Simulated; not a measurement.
# Bands by layer and vacuum level of the (100) face of hcp Ti (12-atom slab)

How far below the vacuum do the levels of the (100) face of hcp Ti (12-atom slab) lie, and where along the normal do they sit?

Program: an electronic-structure code. Level of theory: DFT, PBEsol, plane-wave PAW, default files, scalar-relativistic. Results are calculated unless marked as measured.

### 1. The starting structure

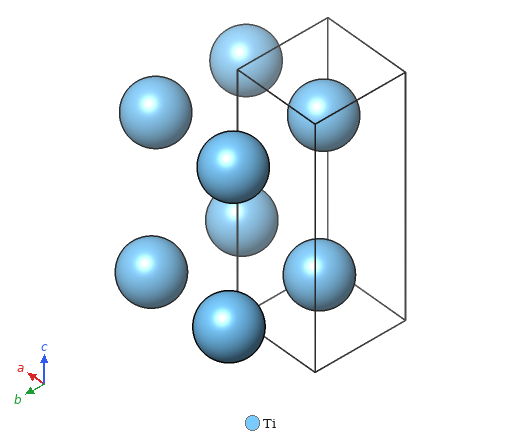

The starting structure, seen from a free direction (titanium blue). 2×2×1 cells are drawn.

### 2. The crystal that the slab is cut from

The crystal itself, as given and without relaxation, is the reference for what the surface changes.

File input.yaml:

```yaml
crystal:
  lattice:
    - [2.95, 0.0, 0.0]
    - [-1.475, 2.5547749412, 0.0]
    - [0.0, 0.0, 4.68]
  atoms:
    - { symbol: Ti, position: [0.6666666667, 0.3333333333, 0.75] }
    - { symbol: Ti, position: [0.3333333333, 0.6666666667, 0.25] }
kpoints:
  mp_grid: { grid: [12, 12, 6] }
scf:
  occupations: { method: fermi_dirac, width: 0.05 }
  n_extra_bands: 4
hamiltonian:
  xc: pbesol
  pseudopotentials: { kind: paw }
output:
  forces: true
  stress: true
```

Launch:

```
$ dft run input.yaml --threads 4 --pin off --max-ram 12288MiB --backend cpu --events-out ev --progress --plain --runs-dir out
```

Numbers of over 12 decimals in the logs are rounded to 6 here.

The log of the run:

```text
scf.n_extra_bands = 4 over 12 filled bands (N_el = 24.0): the run solves 16 bands
Engine: dft, aarch64-unknown-linux-gnu
Pseudopotentials: kind: paw
Pseudopotential: Ti, paw, valence charge 12, recommended cutoff 420 eV (normal), Ti.paw
Functional definition: PBEsol
  exchange = pbesol_x
  correlation = pbesol_c
Crystal: 2 atoms, lattice volume = 35.271 Å³
Basis set: ecut = 420 eV, 687 PW (Γ), exchange–correlation on 40×40×64 points (8 copies of the dense FFT grid, shifted against one another)
Bands: 16, of which v1, the nominal top of the filled ones, is band 12 counted from 1 (11 counted from 0)
Symmetry: 24 space group operations
Space group: P63/mmc (ITA 194), of the structure as read, at distance tolerance 3.3e-5 Å
k-points: 76 of 864
Non-local potential: Ti, projectors of the file, l = 0: 3, l = 1: 2, l = 2: 3, l = 3: 1
PAW form: soft (Blöchl's): semilocal exchange-correlation on the pseudo side does not see the compensation charge
PAW frozen core: Ti, regenerated for the run's functional, and the local potential with it (the file was generated under x = pbe(κ = 0.804, μ = 0.219515), c = pbe(β = 0.066725))
PAW one-centre angular grid: Ti, 590 points (default); XC on 64 Gauss nodes
Initial density: superposition of atomic densities (neutral atoms: chi_scale 0, normalization atom), corrected by the library's trained network
Initial wavefunctions: pseudopotential atomic-orbital guess
Functional: x = pbesol(κ = 0.804, μ = 0.123457), c = pbesol(β = 0.046)
SCF iter   1: F=—  HF=-4947.772990 eV  |F-HF|=—  |Δ(HF+E_count)|=         —  Δρ=8.15e-3  dr2=1.79e-2  ethr=1.77e-3  ⟨swp⟩=4.1  Hψ=4979  notcnv=0
preconditioner: auto → none  [metal: Δε(μ)=0.038 eV  Ē_g=2.831 eV  σ=0.050 eV  W_gap=0.19  n_scr=8 (ndim 8)  ℏωp=17.7 eV  f_vac=0.000  D(μ)=2.11/eV (n_scr^D=22)  sad-step TF]
SCF iter   2: F=—  HF=-4947.767847 eV  |F-HF|=—  |Δ(HF+E_count)|=   5.14e-3  Δρ=3.58e-3  dr2=3.60e-3  ethr=7.46e-5  ⟨swp⟩=2.3  Hψ=2195  notcnv=0
SCF iter   3: F=—  HF=-4947.766885 eV  |F-HF|=—  |Δ(HF+E_count)|=   9.62e-4  Δρ=3.18e-4  dr2=1.07e-5  ethr=1.50e-5  ⟨swp⟩=3.0  Hψ=2369  notcnv=0
SCF iter   4: F=—  HF=-4947.766883 eV  |F-HF|=—  |Δ(HF+E_count)|=   2.66e-6  Δρ=3.82e-5  dr2=1.49e-7  ethr=4.48e-8  ⟨swp⟩=2.0  Hψ=2030  notcnv=0
iter 5 did not close the SCF: its close was put off for the readings that it lacked (scf_convergence_deferred on its scf_iter line)
SCF iter   5: F=-4947.766883 eV  HF=-4947.766883 eV  |F-HF|=3.12e-9  |Δ(HF+E_count)|=   2.43e-7  Δρ=4.23e-6  dr2=4.45e-9  ethr=6.19e-10  ⟨swp⟩=2.1  Hψ=1633  notcnv=0
SCF iter   6: F=-4947.766883 eV  HF=-4947.766883 eV  |F-HF|=7.19e-11  |Δ(HF+E_count)|=   1.46e-9  Δρ=6.60e-7  dr2=9.04e-11  ethr=1.85e-11  ⟨swp⟩=1.1  Hψ=3733  notcnv=0
SCF 1 converged in 6 iterations: F = -4947.766883 eV  dr2 = 9.04e-11
  greatest PAW one-centre occupation: 0.999 electrons in one spin orbital (limit 2), on the Ti atom at site 1 (counted from 0), in its partial waves of l = 0
SCF converged after 6 iterations
Free energy (F): -4947.766883 eV
Harris-Foulkes:  -4947.766883 eV  (|F-HF|=7.19e-11)
Internal energy: -4947.748465 eV  (E = F + TS)
E sigma→0 (E₀):  -4947.757674 eV
Entropy (-TS):   -0.018418 eV (-9.209 meV/atom)
Fermi energy:    13.029216 eV
--- Per-component energies (eV) ---
  E_band       = -321.526039
  E_kinetic    = 543.248628
  E_local      = -1643.087814  (includes V_loc(G=0)·N_el)
  E_nonlocal   = 18.572780
  E_hartree    = 671.303654
  E_xc         = -192.899503
  E_vxc        = -242.335999  (∫ρ·V_xc dr)
  E_paw        = -2044.686344  (= ΣΔE_a)
  E_vpaw       = -340.530894  (= ΣTr[D̂ρ^β])
  E_aug_tail   = 0.000231  (compensation charges beyond the density's cutoff)
  E_ewald      = -2300.478866
  E_core_change = 0.278769  (= ΣΔE_core)
  E_smearing   = -0.018418  (= −TS)
  E_closure    = 0.000000  (closes the sum)
  Σ components = -4947.766883   (vs F -4947.766883, Δ=0.00e0)
--- Forces (eV/Å), atoms counted from 1 ---
  atom   1  Ti     0.00000000    -0.00000000     0.00000000
  atom   2  Ti     0.00000000     0.00000000    -0.00000000
  max |Σ_I F_I| component: 3.70e-17 eV/Å
--- Stress (GPa, compression-positive) ---
       -5.659367      -0.000000       0.000000
        0.000000      -5.659367      -0.000000
        0.000000      -0.000000      -5.921610
  P = ⅓ Tr σ = -5.7468 GPa (-57.468 kbar)
```

The job ended after 1.2 s (4 threads of Arm Neoverse V2, shared host; peak memory 0.33 GiB; 2.5 s of CPU time).

This step gave:

| Item | Value |
| --- | --- |
| free energy | -4947.7669 eV |
| energy at zero smearing | -4947.7577 eV |
| smearing term TS | 0.01842 eV |
| Fermi energy | 13.03 eV |
| symmetry operations | 24 |
| pressure | -5.747 GPa |

At this lattice the functional leaves a pressure of -5.7 GPa, which narrows the bands against the functional's own equilibrium.

The run ends at a pressure of -5.75 GPa.

### 3. Relaxation

System of this step: Ti. The cell holds 12 atoms: 12 Ti. Cell: a = 2.950 Å, b = 4.680 Å, c = 27.625 Å, α = 90.0°, β = 90.0°, γ = 90.0°. It derives from Ti. How the cell was made: stoichiometric; both faces alike. Regions: L1, 1 atom (1 Ti); L2, 1 atom (1 Ti); L3, 1 atom (1 Ti); mid, 4 atoms (4 Ti); rest, 5 atoms (5 Ti). Vacuum lies along c.

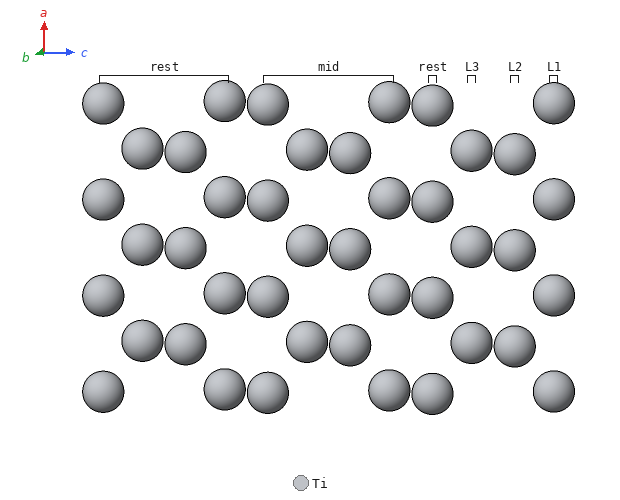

The cell of this step (titanium light grey). 3×1×1 cells are drawn. Some periodic images of atoms are drawn too.

Levels and vacuum steps follow bond lengths, so the atoms are relaxed first. 4 atoms are held to stand for the bulk.

File input.yaml:

```yaml
crystal:
  lattice:
    - [2.95, 0.0, 0.0]
    - [0.0, 4.68, 0.0]
    - [0.0, 0.0, 27.6254663529]
  atoms:
    - { symbol: Ti, position: [1.0, 0.25, 0.746610612] }
    - { symbol: Ti, position: [0.5, 0.75, 0.715784286] }
    - { symbol: Ti, position: [0.5, 0.25, 0.654131633] }
    - { symbol: Ti, position: [1.0, 0.75, 0.623305306] }
    - { symbol: Ti, position: [1.0, 0.25, 0.561652653] }
    - { symbol: Ti, position: [0.5, 0.75, 0.530826327] }
    - { symbol: Ti, position: [0.5, 0.25, 0.469173673] }
    - { symbol: Ti, position: [1.0, 0.75, 0.438347347] }
    - { symbol: Ti, position: [1.0, 0.25, 0.376694694] }
    - { symbol: Ti, position: [0.5, 0.75, 0.345868367] }
    - { symbol: Ti, position: [0.5, 0.25, 0.284215714] }
    - { symbol: Ti, position: [1.0, 0.75, 0.253389388] }
kpoints:
  mp_grid: { grid: [10, 6, 1] }
scf:
  occupations: { method: fermi_dirac, width: 0.05 }
  n_extra_bands: 11
hamiltonian:
  xc: pbesol
  pseudopotentials: { kind: paw }
output:
  forces: true
  write_potential: true
  volumetric_format: []
relax:
  f_tol: 0.03
  max_steps: 45
  constraints: [{ sites: [4, 5, 6, 7] }]
```

The log of the run:

```text
[...]
Crystal: 12 atoms, lattice volume = 381.397 Å³
Basis set: ecut = 420 eV, 7439 PW (Γ), exchange–correlation on 40×64×384 points (8 copies of the dense FFT grid, shifted against one another)
Bands: 83, of which v1, the nominal top of the filled ones, is band 72 counted from 1 (71 counted from 0)
Symmetry: 8 space group operations
[...]
k-points: 24 of 60
[...]
SCF iter   1: F=—  HF=-29682.738821 eV  |F-HF|=—  |Δ(HF+E_count)|=         —  Δρ=7.67e-3  dr2=4.31e-1  ethr=1.77e-3  ⟨swp⟩=10.5  Hψ=9316  notcnv=0
[...]
SCF iter   6: F=-29682.709275 eV  HF=-29682.709278 eV  |F-HF|=3.20e-6  |Δ(HF+E_count)|=   1.91e-5  Δρ=4.26e-5  dr2=1.66e-5  ethr=1.56e-8  ⟨swp⟩=15.2  Hψ=20055  notcnv=0
SCF 1 converged in 6 iterations: F = -29682.709275 eV  dr2 = 1.66e-5
[...]
relax step   1: F+E_penalty+E_count = -29682.70927484 eV  Δ(F+E_penalty+E_count) = +0.000e0 eV  max|allowed force component| = 6.229e-1 eV/Å  Δτ_max = 0.0000 Å  (6 SCF iters, dr2 threshold 2.25e-5 eV, accepted)
[...]
SCF iter   1: F=—  HF=-29683.166445 eV  |F-HF|=—  |Δ(HF+E_count)|=         —  Δρ=1.54e-2  dr2=5.56e0  ethr=3.10e-3  ⟨swp⟩=5.7  Hψ=4562  notcnv=0
[...]
SCF iter   8: F=-29682.905077 eV  HF=-29682.905079 eV  |F-HF|=1.74e-6  |Δ(HF+E_count)|=   1.30e-6  Δρ=2.53e-5  dr2=4.70e-6  ethr=1.68e-8  ⟨swp⟩=13.2  Hψ=18202  notcnv=0
SCF 2 converged in 8 iterations: F = -29682.905077 eV  dr2 = 4.70e-6
relax step   2: F+E_penalty+E_count = -29682.90507713 eV  Δ(F+E_penalty+E_count) = -1.958e-1 eV  max|allowed force component| = 1.820e-1 eV/Å  Δτ_max = 0.1947 Å  (8 SCF iters, dr2 threshold 2.42e-5 eV, accepted)
SCF iter   1: F=—  HF=-29683.299947 eV  |F-HF|=—  |Δ(HF+E_count)|=         —  Δρ=1.97e-2  dr2=2.18e1  ethr=3.10e-3  ⟨swp⟩=5.4  Hψ=4632  notcnv=0
[...]
SCF iter   9: F=-29682.930160 eV  HF=-29682.930161 eV  |F-HF|=1.33e-7  |Δ(HF+E_count)|=   7.71e-7  Δρ=9.06e-6  dr2=4.09e-7  ethr=1.44e-9  ⟨swp⟩=13.8  Hψ=18241  notcnv=0
SCF 3 converged in 9 iterations: F = -29682.930160 eV  dr2 = 4.09e-7
[...]
relax step   3: F+E_penalty+E_count = -29682.93016045 eV  Δ(F+E_penalty+E_count) = -2.508e-2 eV  max|allowed force component| = 1.162e-1 eV/Å  Δτ_max = 0.1431 Å  (9 SCF iters, dr2 threshold 2.07e-6 eV, accepted)
[...]
relax step   4: F+E_penalty+E_count = -29682.93896269 eV  Δ(F+E_penalty+E_count) = -8.802e-3 eV  max|allowed force component| = 2.320e-2 eV/Å  Δτ_max = 0.0426 Å  (7 SCF iters, dr2 threshold 1.15e-6 eV, accepted)
[...]
SCF iter   3: F=-29682.938963 eV  HF=-29682.938963 eV  |F-HF|=6.49e-9  |Δ(HF+E_count)|=   2.59e-8  Δρ=3.64e-6  dr2=7.90e-8  ethr=6.94e-11  ⟨swp⟩=9.5  Hψ=15059  notcnv=0
SCF 5 converged in 3 iterations: F = -29682.938963 eV  dr2 = 7.90e-8
relax step   5: F+E_penalty+E_count = -29682.93896313 eV  Δ(F+E_penalty+E_count) = -4.403e-7 eV  max|allowed force component| = 2.312e-2 eV/Å  Δτ_max = 0.0000 Å  (3 SCF iters, accepted)
NSCF: frozen V_eff on 24 k-points
the search or the solves at the SCF's close seem to have found levels that the self-consistency loop had missed (the run counts 2). By its estimate they hold 2.67e-8 electrons. The energies and the density leave them out; if the run goes on with those levels, later outputs use occupations computed again with them
WARN: The output density's exchange-correlation potential varies sharply where the density is thin. Do not read a vacuum level from v_tot or v_xc, or from such a field of the output density. On a cell that repeats whose density bears no net charge and no dipole along the vacuum's axis use v_es (v_loc + v_h of the components); under efield.dipole_correction with no amplitude use v_es + v_field, which holds any externa [...]
SCF converged after 3 iterations
Free energy (F): -29682.938963 eV
[...]
Internal energy: -29682.791036 eV  (E = F + TS)
E sigma→0 (E₀):  -29682.864999 eV
Entropy (-TS):   -0.147927 eV (-12.327 meV/atom)
Fermi energy:    5.502408 eV
[...]
--- Forces (eV/Å), atoms counted from 1 ---
  atom   1  Ti    -0.00000000     0.00000000     0.01110794
  atom   2  Ti     0.00000000    -0.00000000    -0.00223826
  atom   3  Ti     0.00000000     0.00000000    -0.00546729
  atom   4  Ti     0.00000000    -0.00000000     0.02312200
  atom   5  Ti    -0.00000000     0.00000000    -0.27408085
  atom   6  Ti    -0.00000000    -0.00000000    -0.08733736
  atom   7  Ti    -0.00000000     0.00000000     0.08733736
  atom   8  Ti     0.00000000    -0.00000000     0.27408085
  atom   9  Ti    -0.00000000     0.00000000    -0.02312200
  atom  10  Ti    -0.00000000    -0.00000000     0.00546729
  atom  11  Ti    -0.00000000     0.00000000     0.00223826
  atom  12  Ti     0.00000000    -0.00000000    -0.01110794
  max |Σ_I F_I| component: 2.98e-27 eV/Å
--- Band table (eV; the first three rows and the last of 24) ---
  k-point 0: bands = [... 68 lower, 5.5401, 5.6753, 5.7164, 5.9652, 6.0396, 6.0442, 6.1374, 6.2260, ... 7 higher]
  k-point 1: bands = [... 68 lower, 5.4517, 5.6272, 5.7314, 6.0220, 6.1097, 6.1404, 6.1504, 6.1718, ... 7 higher]
  k-point 2: bands = [... 68 lower, 5.4298, 5.6929, 5.7464, 5.7896, 5.8754, 5.8944, 5.9423, 5.9757, ... 7 higher]
  k-point 23: bands = [... 68 lower, 4.9009, 4.9009, 5.1760, 5.1760, 5.4599, 5.4599, 5.7086, 5.7086, ... 7 higher]
--- Relaxed structure (5 steps of the walk, 5 accepted, 0 SCFs on fresh bases) ---
  F+E_penalty+E_count = -29682.93896313 eV   max|allowed force component| = 2.312e-2 eV/Å
  atoms:
    - { symbol: Ti, position: [1.0, 0.250000, 0.735989] }
    - { symbol: Ti, position: [0.5, 0.750000, 0.708112] }
    - { symbol: Ti, position: [0.5, 0.250000, 0.651199] }
    - { symbol: Ti, position: [1.0, 0.750000, 0.620766] }
    - { symbol: Ti, position: [1.0, 0.250000, 0.561652653] }
    - { symbol: Ti, position: [0.5, 0.750000, 0.530826327] }
    - { symbol: Ti, position: [0.5, 0.250000, 0.469174] }
    - { symbol: Ti, position: [1.0, 0.750000, 0.438347347] }
    - { symbol: Ti, position: [1.0, 0.250000, 0.379234] }
    - { symbol: Ti, position: [0.5, 0.750000, 0.348801] }
    - { symbol: Ti, position: [0.5, 0.250000, 0.291888] }
    - { symbol: Ti, position: [1.0, 0.750000, 0.264011] }
```

Wall time 53 s (4 threads); peak memory 1.3 GiB.

Relaxation path:

```
step  energy less that of the first step (eV)  largest force component (eV/Å)
   1                                   0.0000                          0.6229
   2                                  -0.1958                          0.1820
   3                                  -0.2209                          0.1162
   4                                  -0.2297                          0.0232
   5                                  -0.2297                          0.0231
```

Forces are held to the 8 operations that the run works with; a distortion that breaks them can't arise in this run.

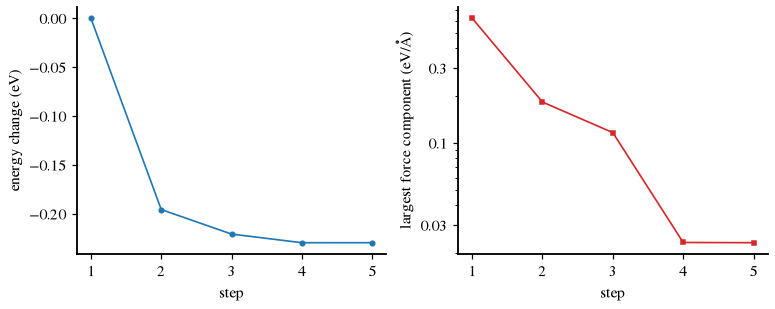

Energy and largest force along the relaxation.

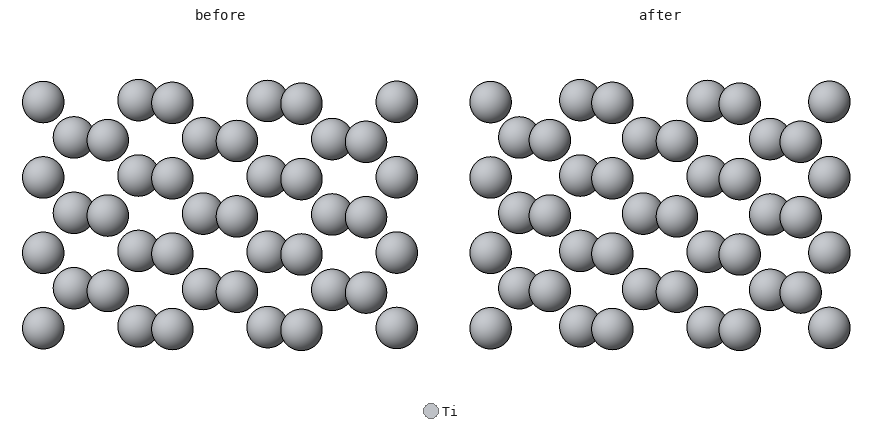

The structure before and after the relaxation, drawn at the same scale.

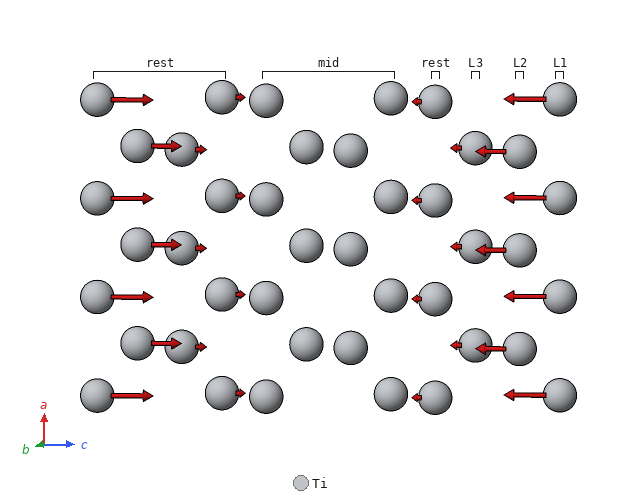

Displacements in the relaxation, exaggerated; the longest in the cell stands for 0.29 Å. 3×1×1 cells are drawn. Some periodic images of atoms are drawn too.

The atoms that moved most (Å):

```
atom     dx     dy      dz  length
 Ti1  0.000  0.000  -0.293   0.293
Ti12  0.000  0.000   0.293   0.293
Ti11  0.000  0.000   0.212   0.212
 Ti2  0.000  0.000  -0.212   0.212
Ti10  0.000  0.000   0.081   0.081
 Ti3  0.000  0.000  -0.081   0.081
 Ti4  0.000  0.000  -0.070   0.070
 Ti9  0.000  0.000   0.070   0.070
```

Numbers from this step:

- free energy: -29682.9390 eV
- energy at zero smearing: -29682.8650 eV
- smearing term TS: 0.1479 eV
- Fermi energy: 5.502 eV
- symmetry operations: 8
- work function, upper face: 4.024 eV
- work function, lower face: 4.024 eV

The relaxation ends 19 meV an atom lower, with a largest force component of 0.023 eV/Å on the free atoms.

(Part 1 of 3 ends here.)

[Logs are printed without paths, hosts, clocks, repeated set-up lines and the standing remarks that a program may print on its own settings, such as how far it seeks lower states.]

[Hosts, paths, dates, database ids (printed as entryN), source tags and the programs' standing remarks are cut or masked in the printed files.]

[Maps of the electrostatic potential energy from the program leave out the sawtooth potential of an applied field or a dipole correction, so their vacuum need not be flat; work functions include it.]
